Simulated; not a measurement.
# Li5SbO5 (C2/m): Li_Sb, q = −3, part 2 of 2

Wanted: the geometry of Li_Sb at charge −3 in Li5SbO5 (C2/m), and the states that it brings. We take a cell of 88 host atoms with 1 Sb taken out and 1 Li put in.

Plane-wave PAW DFT, PBEsol; relaxation and single points of a defect supercell at fixed charge in a uniform background.

So far: Starting point; Relaxation, PBEsol.

### Step 3. Single point on the relaxed structure

Level of this step: plane-wave PAW DFT, PBEsol; single point of a charged defect supercell on the structure relaxed with PBEsol.

Defect states can disperse in a cell of this size, so the energy is taken again at a 2×2×2 shifted mesh, on the relaxed structure. This run also reports how far each state near the gap is spread, and the spin density at the nuclei.

The sampling is now a 2×2×2 shifted mesh.

qm3_M1.point/input.yaml reads:

```yaml
crystal:
  checkpoint: "../qm3_M1.relax.run"
  host: checkpoint
total_charge: -3
basis:
  ecutwfc: 420
  xc_grid: 2
hamiltonian:
  xc: pbesol
kpoints:
  mp_grid: { grid: [2, 2, 2], shift: [0.5, 0.5, 0.5] }
magnetization:
  spin_polarized: true
  initial_magnetization: 1
  spin_locking: { lock_magnetization: hard }
scf:
  occupations: { method: fermi_dirac, width: 0.01 }
  max_iter: 80
output:
  forces: true
  eigenvalues: true
  charged_corrections:
    epsilon: [3.28, 3.42, 3.24]
    static_epsilon: [[14.06, 0.0, 0.71], [0.0, 11.71, 0.0], [0.71, 0.0, 10.3]]
    defect_position: [0.5, 0.5, 0.5]
  eigenstates: { localisation: true }
  populations: true
  efg: {}
checkpoint:
  read: "../qm3_M1.relax.run"
  write: "../qm3_M1.point.run"
  compress: false
  write_wavefunctions: false
  write_every: 100000
```

Command:

```console
$ dft run input.yaml --threads 4 --pin off --max-ram 7536MiB --backend cpu --events-out ev --progress --plain --runs-dir out
```

Numbers of over 12 decimals in the logs are rounded to 6 here.

Log:

```text
[...]
crystal.checkpoint: the structure is that of <dir>, a `relax` run, at its step 8: its result, under pbesol at a charge of -3 e; 88 atoms read, 0 with a starting moment; crystal.structure_sha256 for this input is
Sb: output.efg is read without spin–orbit coupling, which moves field gradients at and beside such atoms by some per cent and up to a factor of two; PAW files take it under magnetization.noncollinear and magnetization.spin_orbit
[...]
Crystal: 88 atoms, lattice volume = 855.080 Å³
Basis set: ecut = 420 eV, 16739 PW (Γ), exchange–correlation on 144×144×160 points (8 copies of the dense FFT grid, shifted against one another)
Bands: 324, of which v1, the nominal top of the filled ones, is band 236 counted from 1 (235 counted from 0)
Symmetry: 1 space group operations
[...]
k-points: 4 of 8 (time reversal used)
[...]
Stability of the state it starts from, as read at its close in the collinear treatment: not read negative (Ritz values of 1 − χ₀K, real part plus size of imaginary part, from 0.97 to 1.1, by its mixing steps under no symmetry); [...]
Starting moments: Σ|m| = 1 μB on 88 of 88 sites; this step starts from the density that it was given
[...]
iter 1 solved again at ethr=1.45e-6 eV; its pass at ethr=3.10e-3 eV (dr2=6.83e-3 eV) is discarded
[...]
SCF iter  10: F=-75657.141499 eV  HF=-75657.141499 eV  |F-HF|=4.05e-9  |Δ(HF+E_count)|=   1.02e-7  Δρ=1.21e-6 (↑1.17e-6 ↓1.21e-6)  dr2=4.43e-8  dr2_m=3.55e-10  M=1.000 μB ∫|m|=1.119 μB  ethr=2.12e-11  ⟨swp⟩=13.1  Hψ=12654  notcnv=0
SCF 1 converged in 10 iterations: F = -75657.141499 eV  dr2 = 4.43e-8
[...]
SCF converged after 10 iterations
[...]
Magnetization: 1.0000 μB (236.0000 up, 235.0000 down)
Absolute magnetization: 1.1195 μB (∫|ρ↑−ρ↓|, with the PAW one-centre terms)
[...]
Per-site moments (μB) at R_I (Å): [(-1.7839450081362347e-5, 0.769889), (-1.9029523914720195e-6, 0.783071), (-0.00135697, 0.776794), [... 85 left out ...]
Free energy (F): -75657.141499 eV
[...]
Internal energy: -75657.141199 eV  (E = F + TS)
E sigma→0 (E₀):  -75657.141349 eV
Entropy (-TS):   -0.000300 eV (-0.003 meV/atom)
Fermi energy:    5.371050 (↑ 6.514140, ↓ 5.371050) eV
[...]
--- Forces (eV/Å), atoms counted from 1 ---
  atom   1  Li    -0.00255947     0.00033838     0.01556520
  atom   2  Li    -0.00224536     0.00044211    -0.00189244
  atom   3  Li     0.00105292    -0.00936870     0.01701814
  [... 5 atoms left out ...]
  atom   9  O     -0.01949561     0.00159859    -0.01797482
  [... 12 atoms left out ...]
  atom  22  O     -0.00996596    -0.00307093    -0.01850353
  [... 18 atoms left out ...]
  atom  41  O      0.00025689     0.01654492    -0.00050247
  [... 21 atoms left out ...]
  atom  63  O     -0.00146556    -0.01687629    -0.00123423
  [... 4 atoms left out ...]
  atom  68  Li     0.00621088    -0.00571335     0.00053032
  [... 4 atoms left out ...]
  atom  73  O      0.00947003     0.00307503     0.02007766
  [... 7 atoms left out ...]
  atom  81  Li     0.00062564     0.00225759    -0.01767119
  [... 1 atom left out ...]
  atom  83  Li     0.00054618     0.00083658    -0.00027185
  [... 3 atoms left out ...]
  atom  87  O      0.01838312     0.00158597     0.01815073
  [... 1 atom left out ...]
  max |Σ_I F_I| component: 2.36e-6 eV/Å
--- PAW observables at the nuclei: V_zz in 10²¹ V/m², potentials from the cell's mean, atoms counted from 1 ---
  [... 4 lines on atoms farther from the defect left out ...]
  atom   3  Li V_zz =    -0.148579   η = 0.4639   by run symmetry: allowed
            electrostatic potential = -169.871055 V   contact ρ = 93.177676 e/Å³   contact ρ_s (e/Å³): all electrons -0.009079, valence -0.009158
  [... 10 lines on atoms farther from the defect left out ...]
  atom   9  O  V_zz =    +5.731859   η = 0.1216   by run symmetry: allowed
[...]
atom  22  O  V_zz =    +5.841322   η = 0.2760   by run symmetry: allowed
[...]
atom  41  O  V_zz =    +7.292556   η = 0.0833   by run symmetry: allowed
[...]
atom  63  O  V_zz =    +7.292306   η = 0.0828   by run symmetry: allowed
[...]
atom  68  Li V_zz =    +0.514035   η = 0.4722   by run symmetry: allowed
[...]
atom  73  O  V_zz =    +5.840528   η = 0.2771   by run symmetry: allowed
[...]
atom  81  Li V_zz =    -0.149018   η = 0.4601   by run symmetry: allowed
[...]
atom  83  Li V_zz =    -0.059658   η = 0.8750   by run symmetry: allowed
[...]
atom  87  O  V_zz =    +5.715575   η = 0.1232   by run symmetry: allowed
[...]
--- Charged-cell corrections in eV (Makov–Payne, q = -3.000 e, ε = [3.280, 3.420, 3.240] of the electrons, [[14.060, 0.000, 0.710], [0.000, 11.710, 0.000], [0.710, 0.000, 10.300]] with the ions) ---
[...]
F Makov-Payne    = n/a  (the rows are of the electrons' constant alone; dft place-levels tells what screens the charge)
[...]
--- Band table (eV; the first three rows and the last of 8) ---
[...]
[... further k-points left out ...]
--- Löwdin populations: 88 sites ---
  site symbol       q [e]    m [muB]
     0     Li      2.2701    -0.0001
     1     Li      2.2542    -0.0001
     2     Li      2.2745    -0.0018
  [... 5 atoms left out ...]
     8      O      7.1798     0.2346
  [... 12 atoms left out ...]
    21      O      7.1796     0.2487
  [... 18 atoms left out ...]
    40      O      7.0603    -0.0003
  [... 21 atoms left out ...]
    62      O      7.0604    -0.0003
  [... 4 atoms left out ...]
    67     Li      2.2599    -0.0029
  [... 4 atoms left out ...]
    72      O      7.1797     0.2486
  [... 7 atoms left out ...]
    80     Li      2.2745    -0.0018
  [... 1 atom left out ...]
    82     Li      2.2816    -0.0082
  [... 3 atoms left out ...]
    86      O      7.1802     0.2341
  [... 1 atom left out ...]
  spilling = 0.010105 (of n_electrons = 471.000000)
```

Wall time 3.8 min (4 threads of Arm Neoverse V2, shared host); peak memory 5.5 GiB; 15 min of CPU time.

Under PBEsol at a 2×2×2 shifted mesh the largest force component on this structure is 0.04 eV/Å.

From eigenstates.tsv, first k-point; energies on the run's zero. The participation number counts the atoms that a state is spread over, of 88; bands count from 0.

| spin | band | energy (eV) | occupation | participation | largest share on | share |
| --- | --- | --- | --- | --- | --- | --- |
| down | 229 | 4.857 | 1.00 | 7.4 | O9 | 0.21 |
| down | 230 | 4.943 | 1.00 | 9.6 | O87 | 0.16 |
| down | 231 | 5.043 | 1.00 | 13.2 | O22 | 0.13 |
| down | 232 | 5.175 | 1.00 | 10.9 | O63 | 0.16 |
| down | 233 | 5.181 | 1.00 | 9.4 | O22 | 0.16 |
| down | 234 | 5.285 | 1.00 | 7.6 | O9 | 0.19 |
| down | 235 | 5.424 | 0.01 | 6.4 | O22 | 0.21 |
| down | 236 | 8.039 | 0.00 | 41.6 | Sb6 | 0.05 |
| down | 237 | 8.400 | 0.00 | 35.6 | Sb6 | 0.07 |
| down | 238 | 8.622 | 0.00 | 29.6 | Sb39 | 0.08 |
| down | 239 | 9.503 | 0.00 | 46.0 | Li57 | 0.06 |
| up | 230 | 4.771 | 1.00 | 8.0 | O87 | 0.18 |
| up | 231 | 4.821 | 1.00 | 8.6 | O9 | 0.17 |
| up | 232 | 4.868 | 1.00 | 8.6 | O73 | 0.18 |
| up | 233 | 4.964 | 1.00 | 14.1 | O63 | 0.11 |
| up | 234 | 4.977 | 1.00 | 8.7 | O87 | 0.17 |
| up | 235 | 5.123 | 1.00 | 9.2 | O41 | 0.20 |
| up | 236 | 8.032 | 0.00 | 41.4 | Sb72 | 0.05 |
| up | 237 | 8.395 | 0.00 | 35.6 | Sb6 | 0.07 |
| up | 238 | 8.619 | 0.00 | 29.6 | Sb39 | 0.08 |
| up | 239 | 9.499 | 0.00 | 44.2 | Li57 | 0.06 |
| up | 240 | 9.539 | 0.00 | 30.0 | Li13 | 0.08 |

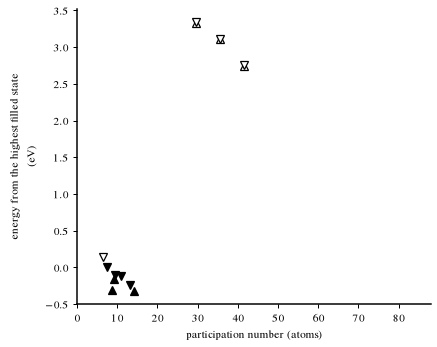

States next to the filling edge at the first k-point: energy against spread. Filled marks are occupied, open marks empty; triangles up and down are the spins.

Under PBEsol at the first k-point of a 2×2×2 shifted mesh, the highest filled state is spin down, spread over 8 of 88 atoms, and the lowest empty one, 0.14 eV above it, is spin down, spread over 6 of 88 atoms.

Löwdin populations of the atoms near the centre, and their excess over far atoms of the same element, which can also hold differences between inequivalent host sites (the log counts sites from 0):

```csv
atom,distance from the centre (Å),electrons,excess
Li83,0.01,2.282,0.017
O41,2.08,7.060,0.021
O63,2.09,7.060,0.021
O73,2.10,7.180,0.140
O22,2.10,7.180,0.140
O9,2.13,7.180,0.140
O87,2.14,7.180,0.141
Li3,2.60,2.274,0.010
```

The largest moments in the atoms' spheres: O22 0.19, O73 0.19, O9 0.18, O87 0.18, O20 0.01, O76 0.01 μB.

Contact couplings A = (2/3) μ0 ge μB gN μN ρs / (2S h), for each element's most abundant magnetic isotope:

| atom | isotope | distance from the centre (Å) | contact spin density (e/Å³) | A (MHz) |
| --- | --- | --- | --- | --- |
| Sb72 | 121Sb | 5.80 | -0.143 | -22.9 |
| Sb17 | 121Sb | 4.02 | -0.116 | -18.5 |
| Li5 | 7Li | 3.94 | 0.0422 | 10.9 |
| Li78 | 7Li | 3.95 | 0.0422 | 10.9 |
| O9 | 17O | 2.13 | 0.113 | -10.1 |
| O87 | 17O | 2.14 | 0.112 | -10.1 |
| O73 | 17O | 2.10 | 0.109 | -9.8 |
| O22 | 17O | 2.10 | 0.109 | -9.8 |
| Li67 | 7Li | 3.94 | 0.0336 | 8.7 |
| Li16 | 7Li | 3.94 | 0.0336 | 8.6 |

### Step 4. Results

```yaml
charge: −3
total_moment: 1.00 μB, locked in the input
energy_gained_in_the_first_finished_relaxation_of_this_state_as_set_up: 4.47 eV, from the randomly displaced start
largest_displacement_from_the_ideal_sites: 0.32 Å
neighbours_of_li83: O 2.08, O 2.08, O 2.10, O 2.10, O 2.13, O 2.13 Å
move_of_li83_off_its_site: 0.00 Å
highest_filled_state_at_the_first_k_point: spin down, spread over 8 of 88 atoms
lowest_empty_state_at_the_first_k_point: 0.14 eV above it, spin down, spread over 6 of 88 atoms
largest_moment_in_an_atom_s_sphere: 0.19 μB on O22; 3 others come within a tenth of that
largest_contact_hyperfine_coupling: -23 MHz (121Sb, Sb72)
```

In words: At charge −3 the cell relaxes by 4.47 eV from its start (a figure that depends in part on that start) in its first finished relaxation; after the last one (PBEsol) atoms stand up to 0.32 Å from the ideal sites; at the first k-point the highest filled state is spread over 8 of 88 atoms and the lowest empty one lies 0.14 eV above it. The energy fell by 4.473 eV from the randomly displaced start; against the sites as typed, Li79 ends farthest off, by 0.32 Å, once the mean shift is taken out. Keep in mind: the images are only 8.1 Å apart; PBEsol makes the gap too small and tends to spread out bound carriers; spin–orbit coupling, which can matter with heavy atoms, is left out.

[Logs are printed without paths, hosts, clocks, repeated set-up lines and the standing remarks that a program may print on its own settings, such as how far it seeks lower states.]

[Hosts, paths, dates, database ids (printed as entryN), source tags and the programs' standing remarks are cut or masked in the printed files.]

[A defect's name tells the site on which it was built; relaxed atoms can leave that site.]

[For some hosts the program warned that the k-mesh of the response run may be too coarse for force constants and the static dielectric constant; such warnings are not shown here.]
